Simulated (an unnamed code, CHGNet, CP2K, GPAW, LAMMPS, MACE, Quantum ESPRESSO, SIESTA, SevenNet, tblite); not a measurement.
# CP2K on liquid 67SiO2-18Na2O-15SrO (mol %) at 3000 K (111 atoms): settings against a plane-wave reference

Wanted: CP2K inputs and outputs for liquid 67SiO2-18Na2O-15SrO (mol %) at 3000 K (111 atoms), checked against a plane-wave reference.

Main program and level: CP2K 2026.2; the method is named at each step.

**1. Set-up**

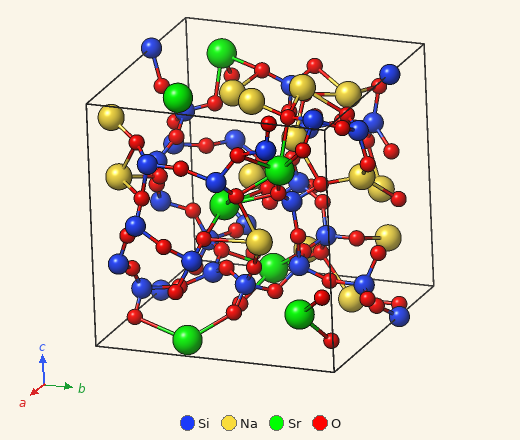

Start, viewed slightly off an axis; silicon blue, sodium yellow, strontium green, oxygen red. Bonds to atoms that aren't drawn are left out. Some periodic images of atoms are drawn too.

The cell holds 111 atoms: 26 Si, 14 Na, 6 Sr and 65 O. Cell: a = 12.399 Å, b = 12.399 Å, c = 12.399 Å, α = 90.0°, β = 90.0°, γ = 90.0°. 111 atoms (26 Si, 14 Na, 6 Sr, 65 O) placed at random at 2.73 g/cm³, melted at 4000 K for 10 ps at fixed volume with the Morse and Coulomb pair potential with partial charges (Pedone, Malavasi, Menziani, Cormack and Segre, J. Phys. Chem. B 110, 11780 (2006)). Snapshot at the end of a hold of 10 ps at 3000 K and zero pressure.

The yardstick, on the same geometry:

```
method                                           : Kohn-Sham DFT, PBE, PAW, plane waves (unnamed code); cutoff 420 eV, Γ point, fermi-dirac smearing of 0.05 eV; PAW set soft_2
r.m.s. force component                           : 3.415 eV/Å
longest force                                    : 17 eV/Å
pressure                                         : 4.402 GPa
gap (highest filled to lowest empty level) : 0.402 eV
SCF cycles                                       : 13
time                                             : 45 s on 4 threads of Arm Neoverse V1, shared host
CPU time                                         : 2.9 min
```

**2. PBE, DZVP-MOLOPT-SR, 1200/60 Ry, diagonalisation**

Method: Kohn-Sham DFT, PBE, GTH-PBE pseudopotentials, Gaussian and plane waves, DZVP-MOLOPT-SR-GTH, diagonalisation.

File input.inp:

```
&GLOBAL
  PROJECT cell
  RUN_TYPE ENERGY_FORCE
  PRINT_LEVEL LOW
&END GLOBAL
&FORCE_EVAL
  METHOD QS
  STRESS_TENSOR ANALYTICAL
  &DFT
    BASIS_SET_FILE_NAME BASIS_MOLOPT
    POTENTIAL_FILE_NAME GTH_POTENTIALS
    &MGRID
      CUTOFF 1200
      REL_CUTOFF 60
      NGRIDS 5
    &END MGRID
    &QS
      EPS_DEFAULT 1.0E-12
    &END QS
    &SCF
      SCF_GUESS ATOMIC
      EPS_SCF 5.0E-06
      MAX_SCF 200
      ADDED_MOS 14
      &DIAGONALIZATION
        ALGORITHM STANDARD
      &END DIAGONALIZATION
      &SMEAR ON
        METHOD FERMI_DIRAC
        ELECTRONIC_TEMPERATURE [K] 580
      &END SMEAR
      &MIXING
        METHOD BROYDEN_MIXING
        ALPHA 0.3
        NBROYDEN 12
      &END MIXING
      &PRINT
        &RESTART OFF
        &END RESTART
      &END PRINT
    &END SCF
    &XC
      &XC_FUNCTIONAL PBE
      &END XC_FUNCTIONAL
    &END XC
    &PRINT
      &MULLIKEN ON
      &END MULLIKEN
      &HIRSHFELD ON
        SHAPE_FUNCTION DENSITY
      &END HIRSHFELD
      &MO ON
        EIGENVALUES T
        OCCUPATION_NUMBERS T
        MO_INDEX_RANGE 329 352
        &EACH
          QS_SCF 0
        &END EACH
        ADD_LAST NUMERIC
      &END MO
    &END PRINT
  &END DFT
  &SUBSYS
    &CELL
      A 12.39939 0.00000 0.00000
      B 0.00000 12.39939 0.00000
      C 0.00000 0.00000 12.39939
    &END CELL
    &COORD
      Si 8.44485 6.22276 2.42098
      Si 2.81032 6.59164 10.63793
      Si 1.76158 6.32604 5.26453
      Si 9.09793 1.08693 1.89934
      Si 6.44632 0.98860 7.44794
      Si 6.35692 11.52722 2.22668
      Si 11.72263 2.77201 9.36092
      Si 8.59885 10.16961 11.33081
      Si 1.86226 6.98644 8.15235
      Si 2.27541 0.09448 6.75705
      Si 11.69498 8.97691 10.73415
      Si 11.37483 6.17006 8.68007
      Si 11.39578 0.91136 3.93792
      Si 3.33816 8.33909 3.33271
      Si 0.75711 9.90934 8.36612
      Si 6.40862 8.19538 2.87765
      Si 11.74904 4.90594 4.64531
      Si 0.68631 3.02111 2.37647
      Si 6.21085 11.47266 10.07587
      Si 4.10817 2.51956 2.76370
      Si 4.35095 0.03125 12.39170
      Si 6.34812 7.92371 6.10447
      Si 4.04914 1.50082 9.23271
      Si 6.70745 3.81058 2.16506
      Si 0.01376 2.31993 6.39288
      Si 4.54574 0.27886 4.65200
      Na 9.97097 0.49684 7.85737
      Na 3.21330 9.48082 0.16975
      Na 9.80271 0.14544 10.80049
      Na 4.70532 10.91568 7.12171
      Na 0.53751 10.08988 4.91685
      Na 5.28549 4.58418 10.92473
      Na 2.53481 9.42974 10.38945
      Na 10.16589 7.78310 5.36881
      Na 3.44195 4.61939 6.00354
      Na 5.20526 7.70634 8.90822
      Na 1.00237 10.55188 2.62805
      Na 8.23778 6.83913 11.79207
      Na 6.16770 8.62452 11.96343
      Na 0.91941 6.24532 1.53021
      Sr 4.10817 5.83466 1.67689
      Sr 8.19724 5.18642 6.28289
      Sr 10.37345 3.92156 0.01748
      Sr 2.41615 2.85310 11.73962
      Sr 8.89111 8.44659 8.65031
      Sr 10.78921 10.01387 2.12960
      O 2.71001 5.18716 4.49379
      O 9.90612 1.01663 0.71681
      O 7.62042 11.25046 10.68369
      O 3.06451 0.53937 8.21534
      O 1.68991 8.68255 8.64411
      O 4.01988 7.78979 10.76317
      O 3.06798 11.88978 0.11903
      O 11.50614 4.42075 9.24660
      O 10.52646 5.05164 5.36088
      O 2.58341 6.33001 9.18596
[... 51 atom lines left out ...]
      O 5.30694 10.51952 10.47252
      O 3.32341 12.18500 5.61668
      O 1.39518 1.40225 6.48922
      O 5.81395 0.65779 6.01346
    &END COORD
    &KIND Si
      BASIS_SET DZVP-MOLOPT-SR-GTH-q4
      POTENTIAL GTH-PBE-q4
    &END KIND
    &KIND Na
      BASIS_SET DZVP-MOLOPT-SR-GTH-q9
      POTENTIAL GTH-PBE-q9
    &END KIND
    &KIND Sr
      BASIS_SET DZVP-MOLOPT-SR-GTH-q10
      POTENTIAL GTH-PBE-q10
    &END KIND
    &KIND O
      BASIS_SET DZVP-MOLOPT-SR-GTH-q6
      POTENTIAL GTH-PBE-q6
    &END KIND
  &END SUBSYS
  &PRINT
    &FORCES ON
    &END FORCES
    &STRESS_TENSOR ON
    &END STRESS_TENSOR
  &END PRINT
&END FORCE_EVAL
```

Launch:

```sh
$ OMP_NUM_THREADS=2 cp2k.psmp -i input.inp > output.txt
```

Numbers of over 12 decimals in the logs are rounded to 6 here.

What it wrote:

```text
CP2K| version string:                                       CP2K version 2026.2
 CP2K| Input file name                                                 input.inp
 GLOBAL| Basis set file name                                        BASIS_MOLOPT
 GLOBAL| Potential file name                                      GTH_POTENTIALS
 GLOBAL| Run type                                                   ENERGY_FORCE
 GLOBAL| Total number of message passing processes                             1
 GLOBAL| Number of threads for this process                                    2
 TOTAL NUMBERS AND MAXIMUM NUMBERS
  Total number of            - Atomic kinds:                                   4
                             - Atoms:                                        111
                             - Shell sets:                                   111
                             - Shells:                                       561
                             - Primitive Cartesian functions:                563
                             - Cartesian basis functions:                   1490
                             - Spherical basis functions:                   1393
  Maximum angular momentum of- Orbital basis functions:                        2
                             - Local part of the GTH pseudopotential:          2
                             - Non-local part of the GTH pseudopotential:      3
 SCF PARAMETERS         Density guess:                                    ATOMIC
                        max_scf:                                             200
                        eps_scf:                                        5.00E-06
                        added MOs                                        14    0
                        Mixing method:                            BROYDEN_MIXING
                                                charge density mixing in g-space
                        Smear method:                                FERMI_DIRAC
                        Electronic temperature [K]:                        580.0
                        Electronic temperature [a.u.]:                  1.84E-03
                        Accuracy threshold:                             1.00E-10
 Extrapolation method: initial_guess
 Number of electrons:                                                        680
 Number of occupied orbitals:                                                340
 Number of molecular orbitals:                                               354
 Number of orbital functions:                                               1393
 Number of independent orbital functions:                                   1393
 SCF WAVEFUNCTION OPTIMIZATION
  Step     Update method    Convergence         Total energy    Change
     1 NoMix/Diag. 0.30E+00     1.95259990     -2003.0143977078 -2.00E+03
     2 Broy./Diag. 0.30E+00     0.39639843     -1887.8296219273  1.15E+02
     3 Broy./Diag. 0.30E+00     0.12859744     -1982.8991275842 -9.51E+01
     4 Broy./Diag. 0.30E+00     0.04071291     -2003.5506486267 -2.07E+01
[...]
17 Broy./Diag. 0.30E+00     0.00001709     -2002.0176499171 -6.42E-04
    18 Broy./Diag. 0.30E+00     0.00000412     -2002.0176923299 -4.24E-05
  *** SCF run converged in    18 steps ***
  Electronic density on regular grids:       -679.9999999999        0.0000000001
  Core density on regular grids:              679.9999999996       -0.0000000004
  Total charge density on r-space grids:       -0.0000000003
  Total charge density g-space grids:          -0.0000000003
  Overlap energy of the core charge distribution:               1.15026e-05
  Self energy of the core charge distribution:              -5095.726941
  Core Hamiltonian energy:                                   1399.606615
  Hartree energy:                                            2086.811332
  Exchange-correlation energy:                               -392.707573
  Electronic entropic energy:                                  -0.00113638
  Fermi energy:                                                 0.117565
  Total energy:                                             -2002.017692
  Total energy (extrapolated to T->0):                      -2002.017124
 MO| EIGENVALUES AND OCCUPATION NUMBERS
 MO|
 MO|  Index      Eigenvalue [a.u.]        Eigenvalue [eV]             Occupation
 MO|    329               0.065735               1.788741               2.000000
 MO|    330               0.068049               1.851700               2.000000
 MO|    331               0.073396               1.997219               2.000000
[...]
MO|    351               0.209534               5.701710               0.000000
 MO|    352               0.211616               5.758353               0.000000
 MO| Sum:                                                             680.000000
 MO| E(Fermi):            0.117565 a.u.          3.199110 eV
 !-----------------------------------------------------------------------------!
                     Mulliken Population Analysis
 #  Atom  Element  Kind  Atomic population                           Net charge
       1     Si       1          3.385841                              0.614159
       2     Si       1          3.472562                              0.527438
       3     Si       1          3.261667                              0.738333
[...]
110     O        4          6.489028                             -0.489028
     111     O        4          6.536404                             -0.536404
 # Total charge                            680.000000                  0.000000
 !-----------------------------------------------------------------------------!
 !-----------------------------------------------------------------------------!
                           Hirshfeld Charges
  #Atom  Element  Kind  Ref Charge     Population                    Net charge
      1       Si     1       4.000          3.618                         0.382
      2       Si     1       4.000          3.626                         0.374
      3       Si     1       4.000          3.523                         0.477
[...]
110       O      4       6.000          6.267                        -0.267
    111       O      4       6.000          6.325                        -0.325
  Total Charge                                                            0.000
 !-----------------------------------------------------------------------------!
 ENERGY| Total FORCE_EVAL ( QS ) energy [hartree]          -2002.017598
 FORCES| Atomic forces [hartree/bohr]
 FORCES|   Atom     x               y               z               |f|
 FORCES|      1 -1.83820135E-02  3.67701603E-02  1.89497626E-02   4.52662856E-02
 FORCES|      2  3.40362133E-03  6.47162434E-02  1.87050289E-01   1.97958549E-01
 FORCES|      3 -1.16166067E-02 -6.53446701E-03 -2.45303456E-01   2.45665281E-01
[...]
FORCES|    110 -5.20671279E-03  1.09314298E-02 -2.16308330E-02   2.47890894E-02
 FORCES|    111 -6.02896864E-02 -2.69229473E-02 -6.36558075E-02   9.17156104E-02
 FORCES| Sum    -1.56700146E-02  2.38216907E-02 -3.96679609E-03
 FORCES| Total atomic force                                       2.87881534E-02
 STRESS| Analytical stress tensor [bar]
 STRESS|                        x                   y                   z
 STRESS|      x        6.59639523245E+04   1.47063830460E+04   4.79206109282E+03
 STRESS|      y        1.47063830460E+04   6.62287314134E+03  -7.95735153104E+03
 STRESS|      z        4.79206109282E+03  -7.95735153104E+03   5.93096432758E+04
 STRESS| 1/3 Trace                                             4.39654895805E+04
```

Banners, paths, timers and routine set-up lines are dropped from the logs unmarked, and long logs keep their key lines alone; longer cuts are marked.

Numbers from this run, and their distance from the reference:

- r.m.s. force component: 3.38 eV/Å
- r.m.s. difference of force components: 146.9 meV/Å
- longest difference of force vectors: 548 meV/Å
- force difference over r.m.s. force: 4.303 %
- slope of forces against the reference's: 0.9889
- correlation of force components: 0.9991
- pressure: 4.396 GPa
- pressure difference: -0.0057 GPa

Length of the force difference by element (eV/Å):

```tsv
element	atoms	mean	most
Na	14	0.28	0.50
O	65	0.17	0.47
Si	26	0.33	0.55
Sr	6	0.13	0.22
```

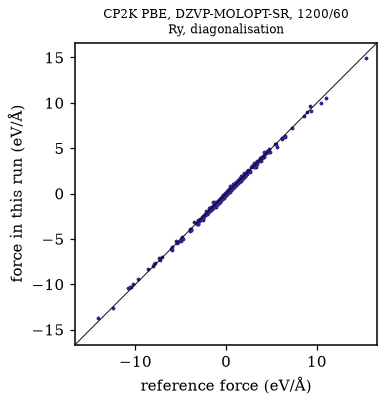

Force components against those of the reference; the line marks equality.

A closer look about O102, which bears the longest force: 10 atoms, nearest first, numbered in the order of the input, with positions taken from that point.

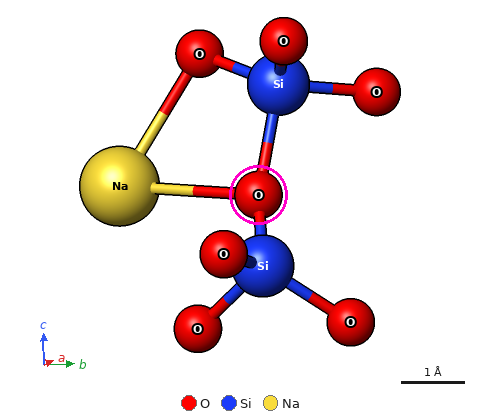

The atoms of the table, within 2.8 Å (arrows a, b, c point along x, y, z); some may hide others; the central atom is ringed.

```tsv
atom	x	y	z	distance (Å)	bonds	Hirshfeld charge (e)	Fx	Fy	Fz (eV/Å)
O102	0.00	0.00	0.00	0.00	3	-0.29	-6.98	1.15	14.96
Si25	0.68	-0.09	-1.19	1.38	4	0.54	6.38	1.19	-13.72
Si7	-0.01	0.36	1.78	1.81	4	0.42	-2.36	-1.65	-1.58
O80	-0.33	-0.97	-2.13	2.36	2	-0.29	-1.98	-2.35	-0.64
O110	2.07	-1.01	-1.09	2.55	2	-0.27	-0.27	0.56	-1.11
O69	0.67	1.34	-2.10	2.58	2	-0.29	4.24	-4.13	3.95
Na27	-1.76	-1.91	0.27	2.61	3	0.46	-0.47	1.26	-0.44
O54	-0.22	2.01	1.66	2.62	2	-0.30	-1.82	3.97	-0.15
O95	-1.21	-0.67	2.36	2.74	3	-0.46	1.59	3.52	-1.78
O78	1.38	0.18	2.37	2.75	2	-0.42	2.16	-0.52	1.87
```

Forces lie 4.3 % from the reference's.

The forces add up to 1.5 eV/Å instead of zero, usually a sign of too coarse a grid.

**3. PBE, SZV-MOLOPT-SR, 1200/60 Ry, diagonalisation**

Method: Kohn-Sham DFT, PBE, GTH-PBE pseudopotentials, Gaussian and plane waves, SZV-MOLOPT-SR-GTH, diagonalisation.

Changes to input.inp since step 2:

```diff
@@ -69,6 +69,31 @@
     &COORD
-[... 111 atom lines left out: the same atoms as in the first run ...]
+      SCALED
+      Si 0.68107 0.50186 0.19525
+      Si 0.22665 0.53161 0.85794
+      Si 0.14207 0.51019 0.42458
+      Si 0.73374 0.08766 0.15318
+      Si 0.51989 0.07973 0.60067
+      Si 0.51268 0.92966 0.17958
+      Si 0.94542 0.22356 0.75495
+      Si 0.69349 0.82017 0.91382
+      Si 0.15019 0.56345 0.65748
+      Si 0.18351 0.00762 0.54495
+      Si 0.94319 0.72398 0.86570
+      Si 0.91737 0.49761 0.70004
+      Si 0.91906 0.07350 0.31759
+      Si 0.26922 0.67254 0.26878
+      Si 0.06106 0.79918 0.67472
+      Si 0.51685 0.66095 0.23208
+      Si 0.94755 0.39566 0.37464
+      Si 0.05535 0.24365 0.19166
+      Si 0.50090 0.92526 0.81261
+      Si 0.33132 0.20320 0.22289
+[... 87 atom lines left out ...]
+      O 0.42800 0.84839 0.84460
+      O 0.26803 0.98271 0.45298
+      O 0.11252 0.11309 0.52335
+      O 0.46889 0.05305 0.48498
     &END COORD
     &KIND Si
-      BASIS_SET DZVP-MOLOPT-SR-GTH-q4
+      BASIS_SET SZV-MOLOPT-SR-GTH-q4
       POTENTIAL GTH-PBE-q4
@@ -76,3 +101,3 @@
     &KIND Na
-      BASIS_SET DZVP-MOLOPT-SR-GTH-q9
+      BASIS_SET SZV-MOLOPT-SR-GTH-q9
       POTENTIAL GTH-PBE-q9
@@ -80,3 +105,3 @@
     &KIND Sr
-      BASIS_SET DZVP-MOLOPT-SR-GTH-q10
+      BASIS_SET SZV-MOLOPT-SR-GTH-q10
       POTENTIAL GTH-PBE-q10
@@ -84,3 +109,3 @@
     &KIND O
-      BASIS_SET DZVP-MOLOPT-SR-GTH-q6
+      BASIS_SET SZV-MOLOPT-SR-GTH-q6
       POTENTIAL GTH-PBE-q6
```

What it wrote:

```text
CP2K| version string:                                       CP2K version 2026.2
 CP2K| Input file name                                                 input.inp
 GLOBAL| Basis set file name                                        BASIS_MOLOPT
 GLOBAL| Potential file name                                      GTH_POTENTIALS
[... lines left out ...]
 Number of electrons:                                                        680
[... lines left out ...]
  Step     Update method    Convergence         Total energy    Change
[... lines left out ...]
  *** SCF run converged in    27 steps ***
[... lines left out ...]
  Fermi energy:                                                 0.175746
  Total energy:                                             -1993.610187
  Total energy (extrapolated to T->0):                      -1993.607645
[... lines left out ...]
 MO| E(Fermi):            0.175746 a.u.          4.782302 eV
[... lines left out ...]
 ENERGY| Total FORCE_EVAL ( QS ) energy [hartree]          -1993.610183
[... lines left out ...]
 FORCES|      1 -2.31486525E-02  2.37768417E-02  1.90875430E-02   3.82822754E-02
 FORCES|      2  3.26926990E-02  3.51994395E-02  1.84231569E-01   1.90391922E-01
 FORCES|      3 -7.43083364E-02  9.88827885E-03 -2.59517050E-01   2.70127018E-01
[...]
FORCES|    110 -8.92191765E-03  3.10968384E-02 -2.81816789E-02   4.29047900E-02
 FORCES|    111 -7.87320762E-02 -3.55061316E-02 -9.71342354E-02   1.29978786E-01
 FORCES| Sum    -1.52430574E-02  2.36338557E-02 -3.82594003E-03
 FORCES| Total atomic force                                       2.83821731E-02
 STRESS| Analytical stress tensor [bar]
 STRESS|                        x                   y                   z
 STRESS|      x        2.28406699919E+05   1.65832136085E+04  -4.02947749618E+03
 STRESS|      y        1.65832136085E+04   1.59500478489E+05  -6.75533308698E+03
 STRESS|      z       -4.02947749618E+03  -6.75533308698E+03   2.30795434071E+05
 STRESS| 1/3 Trace                                             2.06234204160E+05
```

Against the reference:

- r.m.s. force component: 4.522 eV/Å
- r.m.s. difference of force components: 1533 meV/Å
- longest difference of force vectors: 6180 meV/Å
- force difference over r.m.s. force: 44.91 %
- slope of forces against the reference's: 1.276
- correlation of force components: 0.9636
- pressure: 20.62 GPa
- pressure difference: 16.22 GPa

This is a coarse setting, run to see what it loses.

Against the first run (4.3 %), the force difference from the reference is 45 %, at 27 SCF steps against 18, with 464 basis functions against 1393: the smaller basis costs accuracy.

The forces add up to 1.5 eV/Å instead of zero, usually a sign of too coarse a grid.

(Continued in part 2 of 2.)

[Also dropped from logs without a mark: logging warnings of Python, and SIESTA's first energy breakdown and zero terms.]

[Logs are printed without paths, hosts, clocks, repeated set-up lines and the standing remarks that a program may print on its own settings, such as how far it seeks lower states.]

[Hosts, paths, dates, database ids (printed as entryN), source tags and the programs' standing remarks are cut or masked in the printed files.]

[This study's Quantum ESPRESSO runs used version 7.5.]
